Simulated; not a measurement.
# Run report: BSi$_{2}$H$_{5}$, single-point calculation

The run: single-point calculation of BSi$_{2}$H$_{5}$. Method and program: RHF-CCSD(T), frozen core/def2-TZVPP.

The geometry comes from this level: PBE0-D4/def2-TZVP.

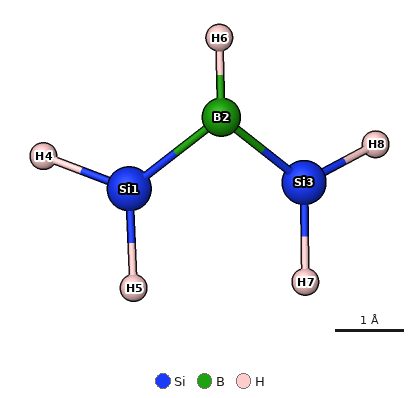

Figure 1. The structure as given in the input (ball-and-stick view, seen at a tilt; atoms are numbered from 1 in the order of the input). Bond lengths as drawn: B–H 1.19 Å, B–Si 1.88 Å and H–Si 1.48 to 1.49 Å.

Key numbers:

```tsv
quantity	value
outcome	converged
total energy	−16484.9146 eV
mean-field energy	−16473.4546 eV
CCSD correlation	−10.9250 eV
(T) correction	−0.5351 eV
T1 diagnostic	0.015
SCF solution under orbital rotations	stable
hardware	2 threads of Arm Neoverse V2, 95 GiB of memory available, shared host
wall time	25 s (CPU time 48 s)
peak memory	1.7 GiB
```

Input:
```yaml
crystal:
  periodic: [false, false, false]
  atoms:
    - {symbol: Si, position_ang: [-0.631808, 1.082649, -0.862800]}
    - {symbol: B, position_ang: [0.565936, -0.361073, -0.957280]}
    - {symbol: Si, position_ang: [0.634759, -0.369885, 0.919634]}
    - {symbol: H, position_ang: [-1.927281, 1.200991, -1.585007]}
    - {symbol: H, position_ang: [-0.422935, 2.274901, -0.005936]}
    - {symbol: H, position_ang: [0.435149, -1.320942, -1.647505]}
    - {symbol: H, position_ang: [0.821662, 0.848281, 1.744437]}
    - {symbol: H, position_ang: [0.479319, -1.557580, 1.802270]}
basis:
  gaussian: {orbitals: def2-TZVPP}
correlation: {method: ccsd_t}
```

Command:
```bash
dft run in.yaml --threads 2 --pin off --events-out ev --progress --plain --max-ram 4352MiB
```

What the program printed:
```
Functional definition: HF
  name "HF"
  cite "Fock, Z. Phys. 61, 126 (1930) doi:10.1007/BF01340294"
  parent pbe
  exchange = exact_x
  correlation = 0
1056 factors; integrals over basis functions are off by at most 9.5e-4 eV
mean field evaluation 1: about -16471.2263 eV, gradient 2.1e1 eV
mean field evaluation 2: about -16471.4617 eV, gradient 2.1e1 eV
mean field evaluation 4: about -16473.4032 eV, gradient 3.1e0 eV
mean field evaluation 8: about -16473.4542 eV, gradient 1.5e-1 eV
mean field evaluation 16: about -16472.8403 eV, gradient 9.0e0 eV
mean field -16473.45455554 eV, -605.3882888075 hartree, gradient 2.5e-6 eV, S^2 0.000000; 0 other end points of the search recorded, 0 dependent functions left out
11 core orbitals not correlated: weight in the atoms' cores, before any rotation towards them, 1.000 or more for the frozen orbitals, at most 0.000 for the correlated occupied ones
reference -16473.45455554 eV, -605.3882888075 hartree; 8, 8 occupied and 166, 166 virtual orbitals, 1056 factors
second order -9.68197219 eV of doubles, -0.00000000 eV of singles
cycle   1  -10.49754730 eV  change   -8.2e-1 eV  update   8.8e-2
cycle   2  -10.87391998 eV  change   -3.8e-1 eV  update   2.9e-2
cycle   3  -10.92962512 eV  change   -5.6e-2 eV  update   1.2e-2
cycle   4  -10.92613959 eV  change    3.5e-3 eV  update   3.7e-3
cycle   5  -10.92491408 eV  change    1.2e-3 eV  update   1.4e-3
cycle   6  -10.92472578 eV  change    1.9e-4 eV  update   6.5e-4
cycle   7  -10.92489841 eV  change   -1.7e-4 eV  update   2.7e-4
cycle   8  -10.92498286 eV  change   -8.4e-5 eV  update   1.0e-4
cycle   9  -10.92496461 eV  change    1.8e-5 eV  update   3.4e-5
cycle  10  -10.92495415 eV  change    1.0e-5 eV  update   1.2e-5
```

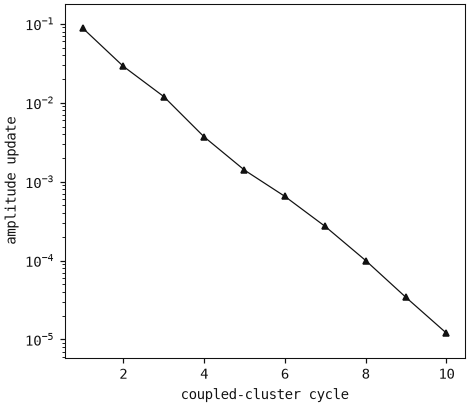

Figure 2. Convergence of the coupled-cluster equations: amplitude update against the coupled-cluster cycle. The residual falls at every step.

```
perturbative correction -0.53509852 eV, -0.0196645081 hartree
Total energy: -16484.91460821 eV, -605.8094379754 hartree
```
